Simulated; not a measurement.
# Run report: H2O2, geometry relaxation

The run: geometry relaxation of H2O2. Method and program: RKS PBE0-D4/def2-TZVP.

Figures and captions count atoms from 1; the log counts them from 0 in places.

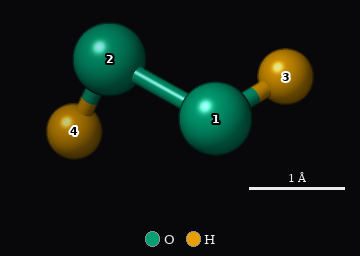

Fig. 1: The starting structure (ball-and-stick view, seen at a tilt; atoms are numbered from 1 in the order of the input). Bond lengths as drawn: H–O 0.96 to 0.97 Å and O–O 1.43 Å.

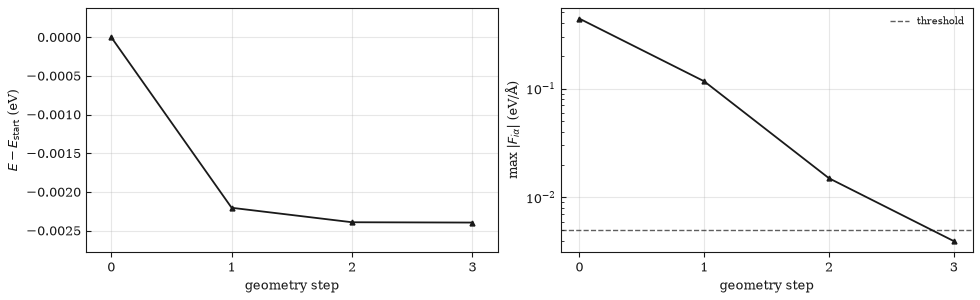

Fig. 2: Progress of the relaxation, step by step (the first geometry is step 0 here and step 1 in the log). Over 3 geometry steps the energy falls by 0.002 eV. The largest force component goes from 0.44 to 0.004 eV/Å. O2 moves most after the best rigid fit: 0.007 Å. By element the largest moves are O 0.007 Å, H 0.005 Å. Distances before and after: O2–H4 0.974 → 0.965 Å. (Atoms are counted from 1 in the order of the input.)

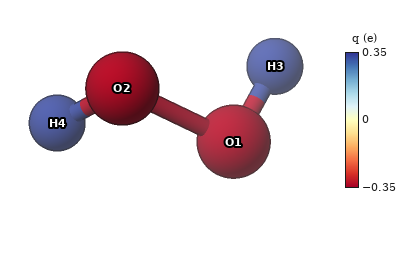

Fig. 3: Mulliken charges, as the colour of each atom (ball-and-stick view, seen at a tilt; atoms are numbered from 1 in the order of the input; Mulliken charges depend strongly on the basis). By element: O −0.33 and H +0.33 e.

The input and output of the run follow.

## The input
```yaml
crystal:
  periodic: [false, false, false]
  atoms:
    - {symbol: O, position_ang: [0.056524, 0.896072, 1.440584]}
    - {symbol: O, position_ang: [0.327979, -0.475581, 1.725773]}
    - {symbol: H, position_ang: [-0.695344, 1.065418, 2.021246]}
    - {symbol: H, position_ang: [0.101454, -0.880518, 0.869882]}
basis:
  gaussian: {orbitals: def2-TZVP}
hamiltonian: {xc: pbe0, dispersion: d4}
relax: {f_tol: 0.005, max_steps: 200}
```

Run as:
```bash
dft run in.yaml --threads 4 --pin off --events-out ev --progress --plain --max-ram 9574MiB
```

## What the program printed
```
Functional definition: PBE0
  name "PBE0"
  cite "Adamo & Barone, J. Chem. Phys. 110, 6158 (1999) doi:10.1063/1.478522"
  cite "Perdew, Burke & Ernzerhof, Phys. Rev. Lett. 77, 3865 (1996) doi:10.1103/PhysRevLett.77.3865"
  parent pbe
  parameter a = 0.25
  parameter kappa = 0.804
  parameter beta = 0.06672455060314922
  exchange = (1 - a)*pbe_x(kappa = kappa, mu = beta*pi^2/3) + a*exact_x
  correlation = pbe_c(beta = beta)
390 factors; their error is unknown
mean field evaluation 1: about -4119.0715 eV, gradient 3.7e1 eV
mean field evaluation 2: about -4118.2332 eV, gradient 4.4e1 eV
mean field evaluation 4: about -4121.2882 eV, gradient 3.1e-1 eV
mean field evaluation 8: about -4121.2931 eV, gradient 3.7e-1 eV
mean field -4121.29327740 eV, -151.4547344316 hartree, gradient 3.3e-5 eV, S^2 0.000000; 0 other end points of the search recorded, 0 dependent functions left out
the calculation of the forces begins
reference -4121.29329300 eV, -151.4547350049 hartree; 9, 9 occupied and 65, 65 virtual orbitals, 390 factors
relax step   1: F+E_penalty+E_count = -4121.30800236 eV  Δ(F+E_penalty+E_count) = +0.000e0 eV  max|allowed force component| = 4.382e-1 eV/Å  Δτ_max = 0.0000 Å  (23 SCF iters, accepted)
these checks for a lower state are left out or cut short: starts, cluster_reference, orbital_swaps, neighbouring_geometries, increment
390 factors; their error is unknown
mean field evaluation 16: about -4121.2899 eV, gradient 6.4e-1 eV
mean field -4121.29548735 eV, -151.4548156457 hartree, gradient 2.1e-5 eV, S^2 0.000000; 0 other end points of the search recorded, 0 dependent functions left out
the calculation of the forces begins
reference -4121.29550289 eV, -151.4548162169 hartree; 9, 9 occupied and 65, 65 virtual orbitals, 390 factors
relax step   2: F+E_penalty+E_count = -4121.31020660 eV  Δ(F+E_penalty+E_count) = -2.204e-3 eV  max|allowed force component| = 1.165e-1 eV/Å  Δτ_max = 0.0046 Å  (29 SCF iters, accepted)
these checks for a lower state are left out or cut short: starts, cluster_reference, orbital_swaps, neighbouring_geometries, increment
390 factors; their error is unknown
mean field -4121.29567697 eV, -151.4548226141 hartree, gradient 1.7e-5 eV, S^2 0.000000; 0 other end points of the search recorded, 0 dependent functions left out
the calculation of the forces begins
reference -4121.29569249 eV, -151.4548231846 hartree; 9, 9 occupied and 65, 65 virtual orbitals, 390 factors
relax step   3: F+E_penalty+E_count = -4121.31039448 eV  Δ(F+E_penalty+E_count) = -1.879e-4 eV  max|allowed force component| = 1.501e-2 eV/Å  Δτ_max = 0.0020 Å  (30 SCF iters, accepted)
these checks for a lower state are left out or cut short: starts, cluster_reference, orbital_swaps, neighbouring_geometries, increment
390 factors; their error is unknown
mean field evaluation 32: about -4121.2956 eV, gradient 3.7e-1 eV
mean field -4121.29567999 eV, -151.4548227251 hartree, gradient 1.7e-5 eV, S^2 0.000000; 0 other end points of the search recorded, 0 dependent functions left out
the calculation of the forces begins
reference -4121.29569552 eV, -151.4548232957 hartree; 9, 9 occupied and 65, 65 virtual orbitals, 390 factors
relax step   4: F+E_penalty+E_count = -4121.31039767 eV  Δ(F+E_penalty+E_count) = -3.197e-6 eV  max|allowed force component| = 3.975e-3 eV/Å  Δτ_max = 0.0003 Å  (29 SCF iters, accepted)
390 factors; their error is unknown
mean field -4121.29567999 eV, -151.4548227251 hartree, gradient 1.7e-5 eV, S^2 0.000000; 1 other end points of the search recorded, 0 dependent functions left out
the calculation of the forces begins
reference -4121.29569552 eV, -151.4548232957 hartree; 9, 9 occupied and 65, 65 virtual orbitals, 390 factors
Total energy: -4121.31041320 eV, -151.4553641606 hartree
Atom 0 at     0.057784     0.898236     1.440724 Å, force     0.000203    -0.002553     0.002015 eV/Å
Atom 1 at     0.323985    -0.474219     1.720566 Å, force    -0.000104     0.003975    -0.000432 eV/Å
Atom 2 at    -0.694539     1.062930     2.021963 Å, force     0.000091     0.000623    -0.000400 eV/Å
Atom 3 at     0.103383    -0.881556     0.874232 Å, force    -0.000190    -0.002044    -0.001183 eV/Å
Dipole moment:    -0.363315    -0.090625    -0.098993 e Å
```

## Trajectory as extended XYZ (Å, eV, eV/Å), 4 frames, from step=1 to step=4
```
4
Properties=species:S:1:pos:R:3:forces:R:3 step=1 energy=-4121.30800
O     0.0565    0.8961    1.4406    0.0275   0.0247   0.0268
O     0.3280   -0.4756    1.7258   -0.1495  -0.1101  -0.4382
H    -0.6953    1.0654    2.0212    0.0044  -0.0288   0.0085
H     0.1015   -0.8805    0.8699    0.1176   0.1142   0.4029
4
Properties=species:S:1:pos:R:3:forces:R:3 step=2 energy=-4121.31021
O     0.0573    0.8977    1.4407    0.0130  -0.0103   0.0103
O     0.3254   -0.4752    1.7220   -0.0473  -0.0022  -0.1165
H    -0.6949    1.0641    2.0218    0.0039  -0.0144   0.0024
H     0.1029   -0.8813    0.8730    0.0304   0.0269   0.1037
4
Properties=species:S:1:pos:R:3:forces:R:3 step=3 energy=-4121.31039
O     0.0578    0.8983    1.4407    0.0017  -0.0091   0.0044
O     0.3241   -0.4744    1.7206   -0.0022   0.0150   0.0003
H    -0.6946    1.0630    2.0219    0.0010  -0.0005  -0.0005
H     0.1033   -0.8814    0.8743   -0.0005  -0.0054  -0.0042
4
Properties=species:S:1:pos:R:3:forces:R:3 step=4 energy=-4121.31040
O     0.0578    0.8982    1.4407    0.0002  -0.0026   0.0020
O     0.3240   -0.4742    1.7206   -0.0001   0.0040  -0.0004
H    -0.6945    1.0629    2.0220    0.0001   0.0006  -0.0004
H     0.1034   -0.8816    0.8742   -0.0002  -0.0020  -0.0012
```

## Summary

```csv
quantity,value
outcome,converged
total energy,−4121.3104 eV
mean-field energy,−4121.2957 eV
dispersion energy,−0.0147 eV
SCF solution under orbital rotations,stable
largest force (length of the vector) at the end,0.004 eV/Å
dipole moment,1.86 D
hardware,"4 threads of Arm Neoverse V2, 23 GiB of memory available, shared host"
wall time,1.2 s (CPU time 3.8 s)
peak memory,0.44 GiB
```
